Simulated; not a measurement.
# Run report: ZnO, geometry relaxation (part 1 of 2)

- system: ZnO (P6₃mc, 4 atoms in the cell)
- method: DFT PBEsol, scalar-relativistic, plane waves, PAW, no spin polarisation

The structure derives from an entry of the Crystallography Open Database. It belongs to a series of runs on one base structure; here: relaxed at 5 GPa.

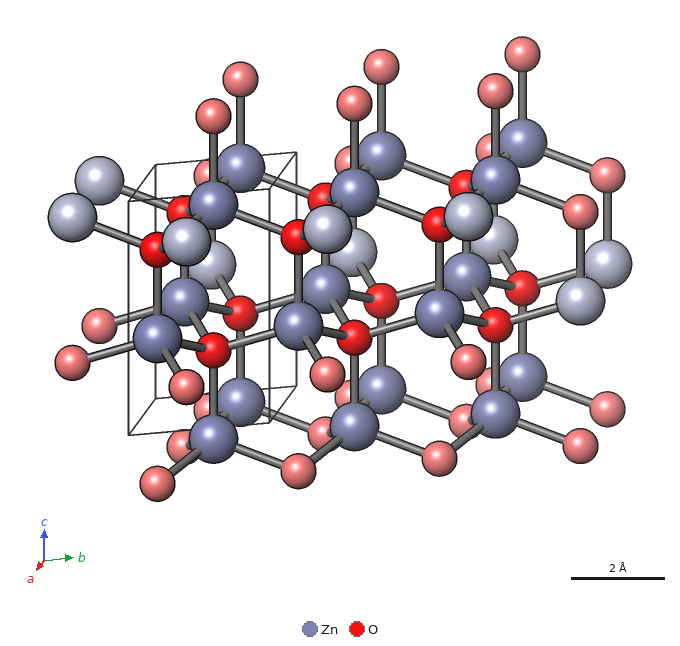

Figure 1. The starting structure (ball-and-stick view of the cell of the calculation, repeated 2 × 3 × 1, seen slightly off an axis; neighbours outside the cell are drawn fainter). An atom can appear more than once, as a periodic image. Near neighbours in the periodic cell (some may lie outside the picture): Zn has 4 O at 1.97 to 1.98 Å; O has 4 Zn at 1.97 to 1.98 Å.

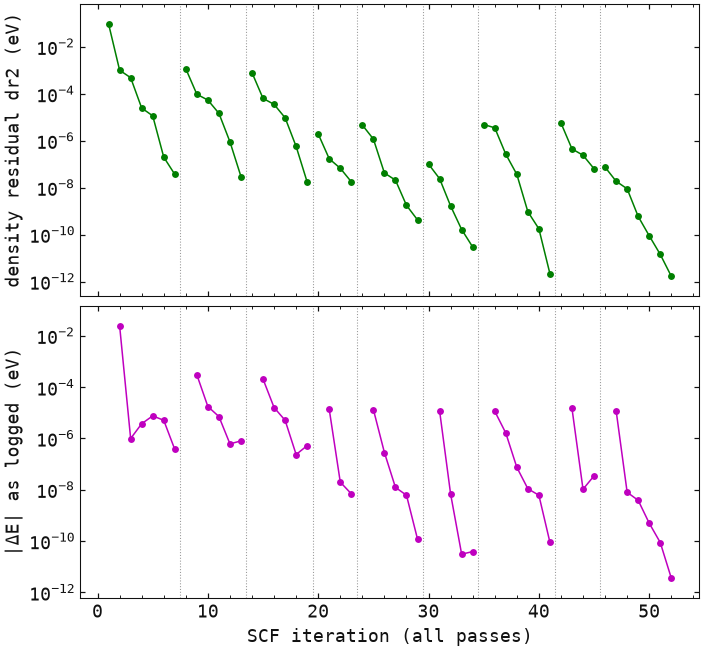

Figure 2. Convergence of the self-consistent field: density residual dr2 and size of the energy change against the SCF iteration. The dotted lines part the SCF passes of the relaxation: geometry steps, rejected trials and re-solves on a re-selected basis. The 9 passes take 4 to 7 iterations each, 52 in all.

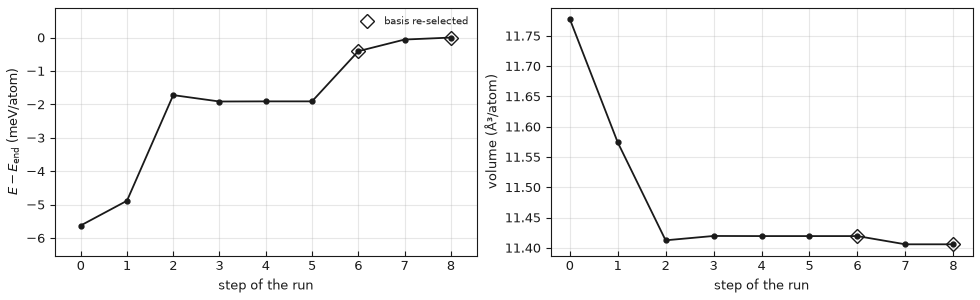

Figure 3. Progress of the relaxation, step by step (the first geometry is step 0 here and step 1 in the log).

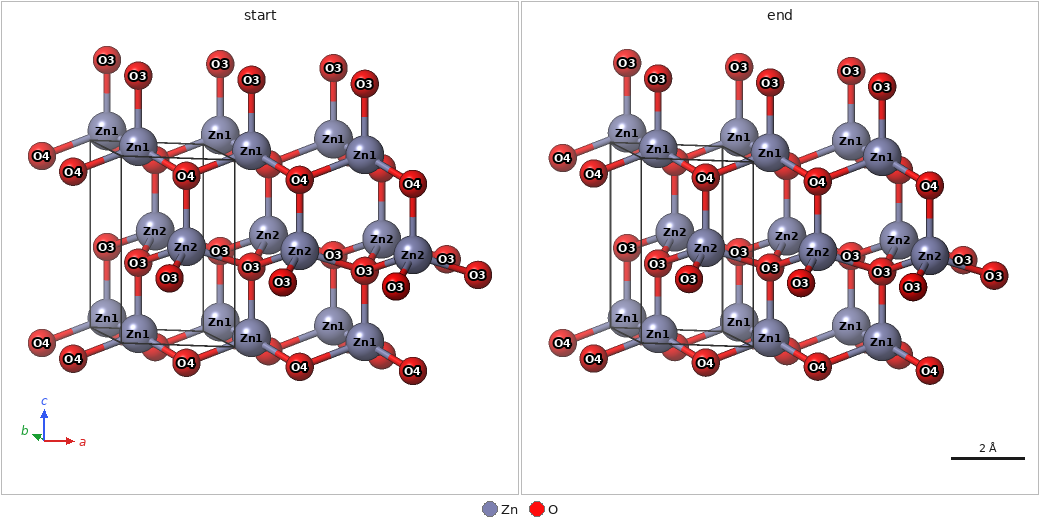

Figure 4. Before (left) and after (right) the relaxation, at one scale (ball-and-stick view of the cell of the calculation, repeated 3 × 2 × 1, with bonded neighbours outside it, seen slightly off an axis). No atom moves by more than 0.005 Å relative to the cell. Cell: a = b 3.230 → 3.195 Å (−1.1 %), c 5.214 → 5.159 Å (−1.1 %). Volume −3.2 %. Among the contacts that change: Zn1–O3 1.976 → 1.955 Å, Zn1–O4 1.969 → 1.948 Å. The space group stays P6_3mc (No. 186). After 6 geometry steps the energy has risen by 5.6 meV per atom. With the target pressure of 5 GPa, the enthalpy E + pV changes by −6.1 meV per atom. Pressure: 0.00 GPa at the start and 4.99 GPa at the end. 1 further SCF at an unchanged geometry re-selected the plane-wave basis for the new cell. The energy change given includes the shifts at the re-selections in mid-walk, which come without any move. A last SCF at the same geometry on a re-selected plane-wave basis shifts the energy by +0.1 meV per atom. (Atoms are counted from 1 in the order of the input.)

These pictures come from the run below.

### Input
```yaml
crystal:
  lattice:
    - [3.2300235104, 0.0, 0.0]
    - [-1.6150117552, 2.7972824148, 0.0]
    - [0.0, 0.0, 5.2142972772]
  atoms:
    - { symbol: Zn, position: [0.3333333333, 0.6666666667, 0.0015843125] }
    - { symbol: Zn, position: [0.6666666667, 0.3333333333, 0.5015843125] }
    - { symbol: O, position: [0.3333333333, 0.6666666667, 0.3805156875] }
    - { symbol: O, position: [0.6666666667, 0.3333333333, 0.8805156875] }
basis:
  ecutwfc: 420
kpoints:
  mp_grid: { grid: [12, 12, 6] }
hamiltonian:
  xc: pbesol
scf:
  occupations: { method: fixed }
output:
  forces: true
  stress: true
  eigenvalues: true
relax:
  adjacent_minimum: "off"
  f_tol: 0.001
  max_steps: 60
  cell: { stress_tol: 0.02, p_target: 5.0 }
```

Run as:
```bash
dft run input.yaml --threads 1 --pin off --max-ram 3072MiB --backend cpu --events-out ev --progress --plain --runs-dir out
```

### The program's output
```
Engine: dft, x86_64-unknown-linux-gnu
Pseudopotentials: kind: paw
Pseudopotential: Zn, paw, valence charge 12, recommended cutoff 420 eV (normal), Zn.paw
Pseudopotential: O, paw, valence charge 6, recommended cutoff 420 eV (normal), O.paw
Functional definition: PBEsol
  exchange = pbesol_x
  correlation = pbesol_c
Crystal: 4 atoms, lattice volume = 47.113 Å³
Basis set: ecut = 420 eV, 941 PW (Γ), exchange–correlation on 48×48×72 points (8 copies of the dense FFT grid, shifted against one another)
Bands: 22, of which v1, the nominal top of the filled ones, is band 18 counted from 1 (17 counted from 0)
Symmetry: 12 space group operations
Space group: P63mc (ITA 186), of the structure as read, at distance tolerance 3.6e-5 Å
k-points: 76 of 864 (time reversal used)
Non-local potential: Zn, projectors of the file, l = 0: 2, l = 1: 2, l = 2: 3, l = 3: 1
Non-local potential: O, projectors of the file, l = 0: 2, l = 1: 2, l = 2: 1
PAW form: soft (Blöchl's): semilocal exchange-correlation on the pseudo side does not see the compensation charge
PAW frozen core: Zn, regenerated for the run's functional, and the local potential with it (the file was generated under x = pbe(κ = 0.804, μ = 0.2195149727645171), c = pbe(β = 0.06672455060314922))
PAW frozen core: O, regenerated for the run's functional, and the local potential with it (the file was generated under x = pbe(κ = 0.804, μ = 0.2195149727645171), c = pbe(β = 0.06672455060314922))
PAW one-centre angular grid: Zn, 590 points (default); XC on 64 Gauss nodes
PAW one-centre angular grid: O, 110 points (default); XC on 64 Gauss nodes
Initial density: superposition of atomic densities (neutral atoms: chi_scale 0, normalization atom), corrected by the library's trained network
Initial wavefunctions: pseudopotential atomic-orbital guess
Functional: x = pbesol(κ = 0.804, μ = 0.12345679012345678), c = pbesol(β = 0.046)
SCF iter   1: F=—  HF=-7684.282711 eV  |F-HF|=—  |Δ(HF+E_count)|=         —  Δρ=1.58e-2  dr2=9.43e-2  ethr=1.77e-3  ⟨swp⟩=5.0  Hψ=6611  notcnv=0  defer=146
preconditioner: auto → Resta (q_TF=auto, 2.609 Å⁻¹)  ε∞=7.6  [insulator: Δε(μ)=0.564 eV  Ē_g=12.615 eV  n_scr=22 (ndim 8)  ℏωp=32.5 eV  f_vac=0.033  ε∞_Penn≈7.6]
SCF iter   2: F=—  HF=-7684.258099 eV  |F-HF|=—  |Δ(HF+E_count)|=   2.46e-2  Δρ=2.08e-3  dr2=1.01e-3  ethr=2.62e-4  ⟨swp⟩=3.0  Hψ=3779  notcnv=0  defer=148
SCF iter   3: F=—  HF=-7684.258100 eV  |F-HF|=—  |Δ(HF+E_count)|=   9.92e-7  Δρ=1.17e-3  dr2=4.84e-4  ethr=2.80e-6  ⟨swp⟩=2.0  Hψ=1834  notcnv=0  defer=149
SCF iter   4: F=—  HF=-7684.258104 eV  |F-HF|=—  |Δ(HF+E_count)|=   3.75e-6  Δρ=2.95e-4  dr2=2.47e-5  ethr=1.35e-6  ⟨swp⟩=3.0  Hψ=3016  notcnv=0  defer=87
SCF iter   5: F=—  HF=-7684.258112 eV  |F-HF|=—  |Δ(HF+E_count)|=   7.59e-6  Δρ=1.74e-4  dr2=1.15e-5  ethr=6.86e-8  ⟨swp⟩=2.0  Hψ=2902  notcnv=0
SCF iter   6: F=—  HF=-7684.258106 eV  |F-HF|=—  |Δ(HF+E_count)|=   5.10e-6  Δρ=2.42e-5  dr2=2.00e-7  ethr=3.19e-8  ⟨swp⟩=2.0  Hψ=2888  notcnv=0
SCF iter   7: F=-7684.258107 eV  HF=-7684.258107 eV  |F-HF|=5.27e-8  |Δ(HF+E_count)|=   3.75e-7  Δρ=9.13e-6  dr2=3.70e-8  ethr=2.78e-10  ⟨swp⟩=6.3  Hψ=7854  notcnv=0
SCF 1 converged in 7 iterations: F = -7684.258107 eV  dr2 = 3.70e-8
  greatest PAW one-centre occupation: 0.987 electrons in one spin orbital (limit 2), on the Zn atom at site 1 (counted from 0), in its partial waves of l = 2
relax step   1: F+E_penalty+E_count = -7684.25810692 eV  Δ(F+E_penalty+E_count) = +0.000e0 eV  max|allowed force component| = 1.470e-5 eV/Å  Δτ_max = 0.0000 Å  P = -0.004 GPa  Ω = 47.113 Å³  (7 SCF iters, dr2 threshold 1.00e-7 eV, accepted)
Crystal: 4 atoms, lattice volume = 46.298 Å³
Initial density: handed on by an earlier stage of this run
Initial wavefunctions: those handed on with the density
iter 1 solved again at ethr=3.10e-6 eV; its pass at ethr=3.10e-3 eV (dr2=1.12e-3 eV) is discarded
SCF iter   1: F=—  HF=-7684.255459 eV  |F-HF|=—  |Δ(HF+E_count)|=         —  Δρ=1.71e-3  dr2=1.16e-3  ethr=3.10e-6  ⟨swp⟩=1.1  Hψ=7820  notcnv=0  defer=124
preconditioner: auto → Resta (q_TF=auto, 2.616 Å⁻¹)  ε∞=7.5  [insulator: Δε(μ)=0.747 eV  Ē_g=12.797 eV  n_scr=22 (ndim 8)  ℏωp=32.7 eV  f_vac=0.027  ε∞_Penn≈7.5]
SCF iter   2: F=—  HF=-7684.255156 eV  |F-HF|=—  |Δ(HF+E_count)|=   3.02e-4  Δρ=5.22e-4  dr2=9.53e-5  ethr=3.10e-6  ⟨swp⟩=2.0  Hψ=3068  notcnv=0  defer=149
SCF iter   3: F=—  HF=-7684.255139 eV  |F-HF|=—  |Δ(HF+E_count)|=   1.75e-5  Δρ=3.13e-4  dr2=5.39e-5  ethr=2.65e-7  ⟨swp⟩=2.8  Hψ=3175  notcnv=0
SCF iter   4: F=—  HF=-7684.255146 eV  |F-HF|=—  |Δ(HF+E_count)|=   7.13e-6  Δρ=2.21e-4  dr2=1.47e-5  ethr=1.50e-7  ⟨swp⟩=2.1  Hψ=2848  notcnv=0
SCF iter   5: F=—  HF=-7684.255145 eV  |F-HF|=—  |Δ(HF+E_count)|=   6.16e-7  Δρ=5.50e-5  dr2=8.99e-7  ethr=4.09e-8  ⟨swp⟩=2.0  Hψ=2885  notcnv=0  defer=3
SCF iter   6: F=-7684.255146 eV  HF=-7684.255146 eV  |F-HF|=5.71e-8  |Δ(HF+E_count)|=   8.02e-7  Δρ=8.59e-6  dr2=2.97e-8  ethr=1.11e-9  ⟨swp⟩=6.1  Hψ=7780  notcnv=0
SCF 2 converged in 6 iterations: F = -7684.255146 eV  dr2 = 2.97e-8
relax step   2: F+E_penalty+E_count = -7684.25514621 eV  Δ(F+E_penalty+E_count) = +2.961e-3 eV  max|allowed force component| = 7.200e-4 eV/Å  Δτ_max = 0.0004 Å  P = +2.744 GPa  Ω = 46.298 Å³  energy of the carried Pulay correction = +3.916e-3 eV  (6 SCF iters, dr2 threshold 4.00e-7 eV, accepted)
Crystal: 4 atoms, lattice volume = 45.650 Å³
Basis set: ecut = 420 eV, 905 PW (Γ), exchange–correlation on 48×48×72 points (8 copies of the dense FFT grid, shifted against one another)
iter 1 solved again at ethr=2.06e-6 eV; its pass at ethr=3.10e-3 eV (dr2=7.42e-4 eV) is discarded
SCF iter   1: F=—  HF=-7684.242714 eV  |F-HF|=—  |Δ(HF+E_count)|=         —  Δρ=1.42e-3  dr2=7.90e-4  ethr=2.06e-6  ⟨swp⟩=2.0  Hψ=7826  notcnv=0  defer=136
preconditioner: auto → Resta (q_TF=auto, 2.622 Å⁻¹)  ε∞=7.5  [insulator: Δε(μ)=0.764 eV  Ē_g=12.894 eV  n_scr=22 (ndim 8)  ℏωp=33.0 eV  f_vac=0.025  ε∞_Penn≈7.5]
SCF iter   2: F=—  HF=-7684.242509 eV  |F-HF|=—  |Δ(HF+E_count)|=   2.05e-4  Δρ=4.21e-4  dr2=6.34e-5  ethr=2.06e-6  ⟨swp⟩=2.0  Hψ=3079  notcnv=0  defer=147
SCF iter   3: F=—  HF=-7684.242493 eV  |F-HF|=—  |Δ(HF+E_count)|=   1.60e-5  Δρ=2.53e-4  dr2=3.54e-5  ethr=1.76e-7  ⟨swp⟩=3.0  Hψ=3270  notcnv=0
SCF iter   4: F=—  HF=-7684.242498 eV  |F-HF|=—  |Δ(HF+E_count)|=   5.09e-6  Δρ=1.79e-4  dr2=9.50e-6  ethr=9.83e-8  ⟨swp⟩=2.1  Hψ=2843  notcnv=0
SCF iter   5: F=—  HF=-7684.242498 eV  |F-HF|=—  |Δ(HF+E_count)|=   2.36e-7  Δρ=4.40e-5  dr2=5.68e-7  ethr=2.64e-8  ⟨swp⟩=2.0  Hψ=2885  notcnv=0
SCF iter   6: F=-7684.242498 eV  HF=-7684.242498 eV  |F-HF|=3.39e-8  |Δ(HF+E_count)|=   5.28e-7  Δρ=6.75e-6  dr2=1.73e-8  ethr=1.11e-9  ⟨swp⟩=6.1  Hψ=7761  notcnv=0
SCF 3 converged in 6 iterations: F = -7684.242498 eV  dr2 = 1.73e-8
  greatest PAW one-centre occupation: 0.987 electrons in one spin orbital (limit 2), on the Zn atom at site 0 (counted from 0), in its partial waves of l = 2
relax step   3: F+E_penalty+E_count = -7684.24249808 eV  Δ(F+E_penalty+E_count) = +1.265e-2 eV  max|allowed force component| = 2.317e-3 eV/Å  Δτ_max = 0.0001 Å  P = +5.106 GPa  Ω = 45.650 Å³  energy of the carried Pulay correction = +7.075e-3 eV  (6 SCF iters, dr2 threshold 4.00e-7 eV, accepted)
Crystal: 4 atoms, lattice volume = 45.679 Å³
iter 1 solved again at ethr=5.21e-9 eV; its pass at ethr=3.10e-3 eV (dr2=1.88e-6 eV) is discarded
SCF iter   1: F=—  HF=-7684.243277 eV  |F-HF|=—  |Δ(HF+E_count)|=         —  Δρ=7.85e-5  dr2=1.94e-6  ethr=5.21e-9  ⟨swp⟩=2.5  Hψ=7721  notcnv=0
preconditioner: auto → Resta (q_TF=auto, 2.622 Å⁻¹)  ε∞=7.6  [insulator: Δε(μ)=0.747 eV  Ē_g=12.877 eV  n_scr=22 (ndim 8)  ℏωp=33.0 eV  f_vac=0.028  ε∞_Penn≈7.6]
SCF iter   2: F=—  HF=-7684.243263 eV  |F-HF|=—  |Δ(HF+E_count)|=   1.35e-5  Δρ=2.89e-5  dr2=1.70e-7  ethr=5.21e-9  ⟨swp⟩=2.0  Hψ=3026  notcnv=0
SCF iter   3: F=—  HF=-7684.243263 eV  |F-HF|=—  |Δ(HF+E_count)|=   1.99e-8  Δρ=1.45e-5  dr2=6.72e-8  ethr=1.33e-10  ⟨swp⟩=6.2  Hψ=7583  notcnv=0
SCF iter   4: F=-7684.243263 eV  HF=-7684.243263 eV  |F-HF|=1.43e-8  |Δ(HF+E_count)|=   6.96e-9  Δρ=8.24e-6  dr2=1.78e-8  ethr=1.33e-10  ⟨swp⟩=4.1  Hψ=5989  notcnv=0
SCF 4 converged in 4 iterations: F = -7684.243263 eV  dr2 = 1.78e-8
relax step   4: F+E_penalty+E_count = -7684.24326312 eV  Δ(F+E_penalty+E_count) = -7.650e-4 eV  max|allowed force component| = 2.891e-3 eV/Å  Δτ_max = 0.0002 Å  P = +4.998 GPa  Ω = 45.679 Å³  energy of the carried Pulay correction = +6.933e-3 eV  (4 SCF iters, dr2 threshold 4.78e-8 eV, accepted)
Crystal: 4 atoms, lattice volume = 45.678 Å³
iter 1 solved again at ethr=1.31e-8 eV; its pass at ethr=3.10e-3 eV (dr2=4.71e-6 eV) is discarded
SCF iter   1: F=—  HF=-7684.243260 eV  |F-HF|=—  |Δ(HF+E_count)|=         —  Δρ=1.61e-4  dr2=4.65e-6  ethr=1.31e-8  ⟨swp⟩=2.3  Hψ=7697  notcnv=0
preconditioner: auto → Resta (q_TF=auto, 2.622 Å⁻¹)  ε∞=7.6  [insulator: Δε(μ)=0.747 eV  Ē_g=12.878 eV  n_scr=22 (ndim 8)  ℏωp=33.0 eV  f_vac=0.027  ε∞_Penn≈7.6]
SCF iter   2: F=—  HF=-7684.243247 eV  |F-HF|=—  |Δ(HF+E_count)|=   1.34e-5  Δρ=7.96e-5  dr2=1.18e-6  ethr=1.29e-8  ⟨swp⟩=2.2  Hψ=2862  notcnv=0
SCF iter   3: F=—  HF=-7684.243247 eV  |F-HF|=—  |Δ(HF+E_count)|=   2.82e-7  Δρ=1.08e-5  dr2=4.22e-8  ethr=3.27e-9  ⟨swp⟩=2.0  Hψ=2775  notcnv=0
SCF iter   4: F=—  HF=-7684.243247 eV  |F-HF|=—  |Δ(HF+E_count)|=   1.24e-8  Δρ=7.93e-6  dr2=2.10e-8  ethr=1.17e-10  ⟨swp⟩=2.0  Hψ=2945  notcnv=0
SCF iter   5: F=—  HF=-7684.243247 eV  |F-HF|=—  |Δ(HF+E_count)|=   6.13e-9  Δρ=2.30e-6  dr2=1.77e-9  ethr=5.82e-11  ⟨swp⟩=2.0  Hψ=2888  notcnv=0
SCF iter   6: F=-7684.243247 eV  HF=-7684.243247 eV  |F-HF|=1.27e-11  |Δ(HF+E_count)|=  1.20e-10  Δρ=9.77e-7  dr2=4.25e-10  ethr=1.45e-12  ⟨swp⟩=5.7  Hψ=7733  notcnv=0
SCF 5 converged in 6 iterations: F = -7684.243247 eV  dr2 = 4.25e-10
relax step   5: F+E_penalty+E_count = -7684.24324672 eV  Δ(F+E_penalty+E_count) = +1.641e-5 eV  max|allowed force component| = 1.365e-3 eV/Å  Δτ_max = 0.0007 Å  P = +5.000 GPa  Ω = 45.678 Å³  energy of the carried Pulay correction = +6.936e-3 eV  (6 SCF iters, dr2 threshold 5.22e-10 eV, accepted)
iter 1 solved again at ethr=2.75e-10 eV; its pass at ethr=3.10e-3 eV (dr2=9.89e-8 eV) is discarded
```

Cost: the PBEsol cell relaxation behind this (4 atoms in its input) took 83 s of wall time on one thread of Intel Xeon Platinum 8259CL (Skylake/Cascade Lake), with a peak memory of 0.44 GiB. The host was shared, so the time is rough. The program was a development build.
